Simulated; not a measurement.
**Run report: Ag₃Au, band-structure calculation (part 1 of 2)**

- system: Ag₃Au (Pm-3m, 4 atoms in the cell)
- method: DFT HSE06, scalar-relativistic, plane waves, PAW, no spin polarisation (unnamed code)

The structure derives from a Materials Project entry. Figures and captions count atoms from 1; the log counts them from 0 in places.

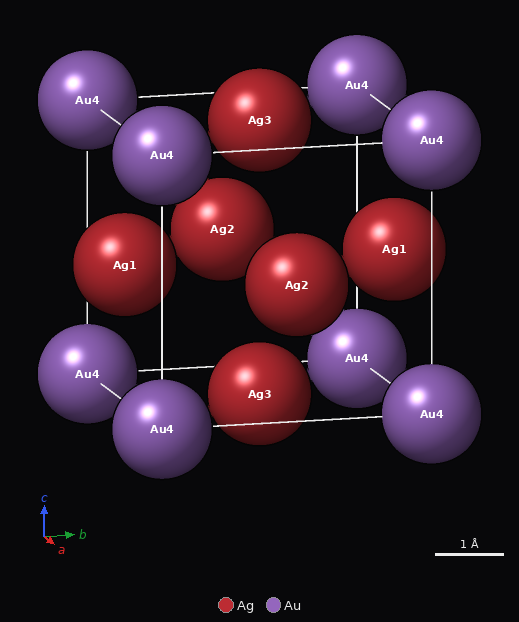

The structure as given in the input (spheres-only view of the cell of the calculation, seen slightly off an axis; atoms are numbered from 1 in the order of the input).

### Input file
```yaml
crystal:
  lattice:
    - [4.1473040234, 0.0, 0.0]
    - [0.0, 4.1473040234, 0.0]
    - [0.0, 0.0, 4.1473040234]
  atoms:
    - { symbol: Ag, position: [0.5, 0.0, 0.5] }
    - { symbol: Ag, position: [0.0, 0.5, 0.5] }
    - { symbol: Ag, position: [0.5, 0.5, 0.0] }
    - { symbol: Au, position: [0.0, 0.0, 0.0] }
basis:
  ecutwfc: 420
kpoints:
  mp_grid: { grid: [6, 6, 6] }
  band_path:
    path:
      - [[0.0, 0.0, 0.0], [0.0, 0.5, 0.0], [0.5, 0.5, 0.0], [0.0, 0.0, 0.0], [0.5, 0.5, 0.5], [0.0, 0.5, 0.0]]
      - [[0.5, 0.5, 0.5], [0.5, 0.5, 0.0]]
    npoints: 4
hamiltonian:
  xc: hse06
scf:
  occupations: { method: gaussian, width: 0.1 }
output:
  forces: true
  stress: true
  eigenvalues: true
  populations: true
  dos: { projected: true, de: 0.02 }
  bader: false
  write_density: true
  write_potential: true
  elf: true
  volumetric_format: npy
```

Run as:
```bash
dft run input.yaml --threads 2 --pin off --max-ram 5120MiB --backend cpu --events-out ev --progress --plain --runs-dir out
```

### Output
```
Warning: output.stress: scf.convergence.dr2_threshold = 1e-7 eV (the SCF's general default) is looser than the 4e-10 eV advised for a printed stress (1e-10 eV for each atom of the cell: 4). What an SCF threshold leaves in a stress goes as its square root, and in the free energy as the threshold itself, and one threshold admits the most on a small cell: of the crystals measured, under no hybrid functional and no lock of the moments, on runs that ended without the residual-converged pass, on stresses that held no estimate of that error, the worst erred by over 100 MPa in a component at 1e-7 eV an atom and by under 5 at 1e-10. Set scf.convergence.dr2_threshold to 4e-10 eV or tighter. The threshold is an SCF's pass mark: one that does not reach it within its budget of iterations ends unconverged, or closes short of it on a stop that the run arms, and scf.convergence.dr2_threshold's page says what that costs each kind of run
Warning: output.stress: scf.exx.energy_threshold = 1e-6 eV is looser than the 4e-8 eV advised for a stress under a hybrid functional (1e-8 eV for each atom of the cell: 4). Every SCF of the exchange loop can meet its threshold on dr2 while the loop round them stops early: no threshold on dr2 bounds what that leaves in the stress. Set scf.exx.energy_threshold to 4e-8 eV or tighter. The threshold is the loop's pass mark: a loop that does not reach it within its budget of cycles ends unconverged, and scf.exx.energy_threshold's page has the law
Engine: dft, aarch64-unknown-linux-gnu
Pseudopotentials: kind: paw
Pseudopotential: Ag, paw, valence charge 19, recommended cutoff 420 eV (normal), Ag.paw
Pseudopotential: Au, paw, valence charge 19, recommended cutoff 420 eV (normal), Au.paw
Functional definition: HSE06
  parameter a = 0.25
  parameter omega = 0.11/bohr
  exchange = pbe_x - a*pbe_x_sr(omega) + a*exact_x_sr(omega)
  correlation = pbe_c
Crystal: 4 atoms, lattice volume = 71.334 Å³
Basis set: ecut = 420 eV, 1365 PW (Γ), exchange–correlation on 60×60×60 points (8 copies of the dense FFT grid, shifted against one another)
Bands: 46, of which v1, the nominal top of the filled ones, is band 38 counted from 1 (37 counted from 0)
Symmetry: 48 space group operations
Space group: Pm-3m (ITA 221), of the structure as read, at distance tolerance 4.1e-5 Å
k-points: 20 of 216
Non-local potential: Ag, projectors of the file, l = 0: 3, l = 1: 2, l = 2: 2, l = 3: 1
Non-local potential: Au, projectors of the file, l = 0: 3, l = 1: 2, l = 2: 2, l = 3: 1
PAW form: soft (Blöchl's): semilocal exchange-correlation on the pseudo side does not see the compensation charge
PAW frozen core: Ag, regenerated for the run's functional, and the local potential with it (the file was generated under x = pbe(κ = 0.804, μ = 0.2195149727645171), c = pbe(β = 0.06672455060314922))
PAW frozen core: Au, regenerated for the run's functional, and the local potential with it (the file was generated under x = pbe(κ = 0.804, μ = 0.2195149727645171), c = pbe(β = 0.06672455060314922))
PAW one-centre angular grid: Ag, 590 points (default); XC on 96 Gauss nodes
PAW one-centre angular grid: Au, 590 points (default); XC on 64 Gauss nodes
Initial density: superposition of atomic densities (neutral atoms: chi_scale 0, normalization atom), corrected by the library's trained network
Initial wavefunctions: pseudopotential atomic-orbital guess
Functional: x = pbe(κ = 0.804, μ = 0.2195149727645171), c = pbe(β = 0.06672455060314922), warm-up for x = pbe(κ = 0.804, μ = 0.2195149727645171) + 0.25 (exact − pbe) at short range (hse, ω = 0.20786987370883472 Å⁻¹), c = pbe(β = 0.06672455060314922); HSE06 as pw.x's `hse` composes it (authors' and Libxc's form: `xc: wpbeh`)
SCF iter   1: F=—  HF=-35921.143265 eV  |F-HF|=—  |Δ(HF+E_count)|=         —  Δρ=2.93e-3  dr2=4.38e-3  ethr=1.77e-3  ⟨swp⟩=7.5  Hψ=3600  notcnv=0
preconditioner: auto → Kerker (q_TF=auto, 2.757 Å⁻¹)  [metal: Δε(μ)=0.022 eV  Ē_g=10.635 eV  σ=0.100 eV  W_gap=0.12  n_scr=26 (ndim 8)  ℏωp=29.2 eV  f_vac=0.000  D(μ)=3.02/eV (n_scr^D=26)]
iter 2 solved again at ethr=4.30e-7 eV; its pass at ethr=5.76e-6 eV (dr2=3.27e-4 eV) is discarded
SCF iter   2: F=—  HF=-35921.142785 eV  |F-HF|=—  |Δ(HF+E_count)|=   4.81e-4  Δρ=8.94e-4  dr2=3.25e-4  ethr=4.30e-7  ⟨swp⟩=2.0  Hψ=3964  notcnv=0
SCF iter   3: F=—  HF=-35921.142887 eV  |F-HF|=—  |Δ(HF+E_count)|=   1.03e-4  Δρ=3.13e-4  dr2=4.25e-5  ethr=4.28e-7  ⟨swp⟩=3.0  Hψ=1998  notcnv=0
SCF iter   4: F=—  HF=-35921.142926 eV  |F-HF|=—  |Δ(HF+E_count)|=   3.91e-5  Δρ=7.38e-5  dr2=6.88e-6  ethr=5.59e-8  ⟨swp⟩=3.0  Hψ=1986  notcnv=0  defer=1
SCF iter   5: F=—  HF=-35921.142925 eV  |F-HF|=—  |Δ(HF+E_count)|=   9.21e-7  Δρ=3.18e-5  dr2=1.23e-6  ethr=9.06e-9  ⟨swp⟩=2.4  Hψ=1705  notcnv=0  defer=1
SCF iter   6: F=—  HF=-35921.142925 eV  |F-HF|=—  |Δ(HF+E_count)|=   1.09e-7  Δρ=7.27e-6  dr2=4.15e-8  ethr=1.62e-9  ⟨swp⟩=3.0  Hψ=1905  notcnv=0
SCF iter   7: F=—  HF=-35921.142925 eV  |F-HF|=—  |Δ(HF+E_count)|=   8.52e-9  Δρ=2.60e-6  dr2=5.83e-9  ethr=5.46e-11  ⟨swp⟩=3.0  Hψ=1928  notcnv=0
SCF iter   8: F=—  HF=-35921.142925 eV  |F-HF|=—  |Δ(HF+E_count)|=  2.26e-10  Δρ=1.23e-6  dr2=1.08e-9  ethr=7.66e-12  ⟨swp⟩=3.0  Hψ=2073  notcnv=0
SCF iter   9: F=-35921.142925 eV  HF=-35921.142925 eV  |F-HF|=0.00e0  |Δ(HF+E_count)|=  1.53e-10  Δρ=2.20e-7  dr2=3.90e-11  ethr=1.96e-12 (applied; sched 1.42e-12)  ⟨swp⟩=3.0  Hψ=1939  notcnv=0
SCF 1 converged in 9 iterations: F = -35921.142925 eV  dr2 = 3.90e-11
  greatest PAW one-centre occupation: 1.000 electrons in one spin orbital (limit 2), on the Au atom at site 3 (counted from 0), in its partial waves of l = 0
Initial density: handed on by an earlier stage of this run
Initial wavefunctions: those handed on with the density
Functional: x = pbe(κ = 0.804, μ = 0.2195149727645171) + 0.25 (exact − pbe) at short range (hse, ω = 0.20786987370883472 Å⁻¹), c = pbe(β = 0.06672455060314922); HSE06 as pw.x's `hse` composes it (authors' and Libxc's form: `xc: wpbeh`)
Exchange kernel: α = 0.2500, screened, ω = 0.2079 Å⁻¹, Wigner–Seitz truncation, v(0) = 1046.8424 eV·Å³, q-mesh 6×6×6, nearest image of the exchange supercell L = 24.88 Å, pair-density grid 20×20×20, without the augmentation charges, whose exchange is taken in its separable form by FFT convolution over the k-point mesh (sized by the pseudopotential files, 30×30×30 at the most), smooth part of the exact exchange by density-matrix convolution
Frozen-core exchange: fock
iter 1 solved again at ethr=2.33e-4 eV; its pass at ethr=1.00e-1 eV (dr2=1.77e-1 eV) is discarded
SCF iter   1: F=—  HF=-35933.879692 eV  |F-HF|=—  |Δ(HF+E_count)|=         —  Δρ=1.52e-2  dr2=1.90e-1  ethr=2.33e-4  ⟨swp⟩=3.0  Hψ=3730  notcnv=0
preconditioner: auto → Kerker (q_TF=auto, 2.757 Å⁻¹)  [metal: Δε(μ)=0.031 eV  Ē_g=12.633 eV  σ=0.100 eV  W_gap=0.17  n_scr=26 (ndim 8)  ℏωp=29.2 eV  f_vac=0.000  D(μ)=2.81/eV (n_scr^D=26)]
SCF iter   2: F=—  HF=-35933.830858 eV  |F-HF|=—  |Δ(HF+E_count)|=   4.88e-2  Δρ=6.39e-3  dr2=3.42e-2  ethr=2.27e-4  ⟨swp⟩=2.1  Hψ=1784  notcnv=0
SCF iter   3: F=—  HF=-35933.821197 eV  |F-HF|=—  |Δ(HF+E_count)|=   9.66e-3  Δρ=1.66e-3  dr2=4.16e-3  ethr=3.95e-5  ⟨swp⟩=3.0  Hψ=2034  notcnv=0
SCF iter   4: F=—  HF=-35933.839909 eV  |F-HF|=—  |Δ(HF+E_count)|=   1.87e-2  Δρ=1.68e-3  dr2=2.53e-3  ethr=1.62e-6  ⟨swp⟩=3.5  Hψ=2447  notcnv=0
SCF iter   5: F=—  HF=-35933.839111 eV  |F-HF|=—  |Δ(HF+E_count)|=   7.98e-4  Δρ=1.91e-4  dr2=5.18e-5  ethr=1.62e-6  ⟨swp⟩=3.0  Hψ=2138  notcnv=0
SCF iter   6: F=—  HF=-35933.839271 eV  |F-HF|=—  |Δ(HF+E_count)|=   1.60e-4  Δρ=1.53e-4  dr2=2.39e-5  ethr=3.36e-8  ⟨swp⟩=3.4  Hψ=2465  notcnv=0
SCF iter   7: F=-35933.839264 eV  HF=-35933.839264 eV  |F-HF|=2.21e-7  |Δ(HF+E_count)|=   6.63e-6  Δρ=3.29e-5  dr2=2.21e-6  ethr=2.91e-8  ⟨swp⟩=3.0  Hψ=1967  notcnv=0
SCF 2 stopped early in 7 iterations: F = -35933.839264 eV  dr2 = 2.21e-6
  greatest PAW one-centre occupation: 1.005 electrons in one spin orbital (limit 2), on the Au atom at site 3 (counted from 0), in its partial waves of l = 0
hybrid outer 1: dexx = +2.052e-2 eV, tail = 6.55e-5 eV
Exchange kernel: α = 0.2500, screened, ω = 0.2079 Å⁻¹, Wigner–Seitz truncation, v(0) = 1046.8424 eV·Å³, q-mesh 6×6×6, nearest image of the exchange supercell L = 24.88 Å, pair-density grid 20×20×20, without the augmentation charges, whose exchange is taken in its separable form by FFT convolution over the k-point mesh (sized by the pseudopotential files, 30×30×30 at the most), smooth part of the exact exchange by density-matrix convolution
Frozen-core exchange: fock
SCF iter   1: F=—  HF=-35933.839631 eV  |F-HF|=—  |Δ(HF+E_count)|=         —  Δρ=1.01e-4  dr2=8.61e-6  ethr=4.31e-7  ⟨swp⟩=4.5  Hψ=2330  notcnv=0
preconditioner: auto → Kerker (q_TF=auto, 2.757 Å⁻¹)  [metal: Δε(μ)=0.027 eV  Ē_g=12.536 eV  σ=0.100 eV  W_gap=0.15  n_scr=26 (ndim 8)  ℏωp=29.2 eV  f_vac=0.000  D(μ)=2.79/eV (n_scr^D=26)]
SCF iter   2: F=—  HF=-35933.839629 eV  |F-HF|=—  |Δ(HF+E_count)|=   1.42e-6  Δρ=2.65e-5  dr2=4.87e-7  ethr=7.99e-9  ⟨swp⟩=3.0  Hψ=1960  notcnv=0
SCF iter   3: F=—  HF=-35933.839630 eV  |F-HF|=—  |Δ(HF+E_count)|=   7.36e-7  Δρ=1.70e-5  dr2=3.08e-7  ethr=4.12e-10  ⟨swp⟩=3.5  Hψ=2086  notcnv=0  defer=2
SCF iter   4: F=—  HF=-35933.839630 eV  |F-HF|=—  |Δ(HF+E_count)|=   7.30e-8  Δρ=6.52e-6  dr2=7.12e-8  ethr=3.52e-10  ⟨swp⟩=3.0  Hψ=1800  notcnv=0
SCF iter   5: F=—  HF=-35933.839630 eV  |F-HF|=—  |Δ(HF+E_count)|=   1.82e-8  Δρ=2.23e-6  dr2=1.48e-8  ethr=7.38e-11  ⟨swp⟩=3.0  Hψ=1935  notcnv=0
SCF iter   6: F=-35933.839630 eV  HF=-35933.839630 eV  |F-HF|=5.39e-9  |Δ(HF+E_count)|=   4.09e-8  Δρ=2.89e-6  dr2=9.13e-9  ethr=4.57e-12  ⟨swp⟩=3.9  Hψ=2433  notcnv=0  defer=5
SCF 3 converged in 6 iterations: F = -35933.839630 eV  dr2 = 9.13e-9
  Residual-converged pass: ⟨swp⟩=2.0  Hψ=1435  notcnv=0  max |occ|·‖R‖ = 2.4e-6 eV (tolerance 2.4e-6 eV)  dr2=9.13e-9  dr2_onsite=6.00e-10  max |Δocc| = 4.3e-13
```

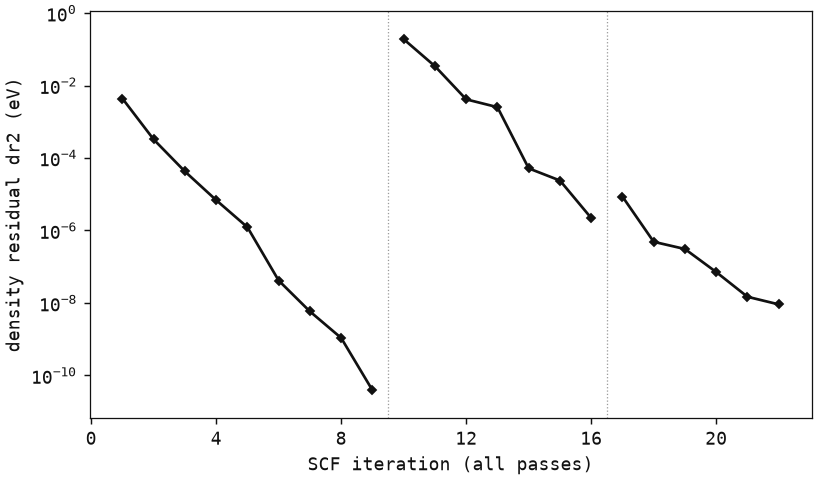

Convergence of the self-consistent field: density residual dr2 against the SCF iteration. The run starts with a semilocal functional; after that each stretch between dotted lines is one SCF of the hybrid functional between two exact rebuilds of the exchange operator by the outer loop. Early passes are stopped at a loose threshold. The passes take 9, 7 and 6 iterations.

Run time: the HSE06 single point behind this (4 atoms in its input) needed 8.5 min on 2 threads of Arm Neoverse V2. The host was shared, and the unnamed code was a development build.
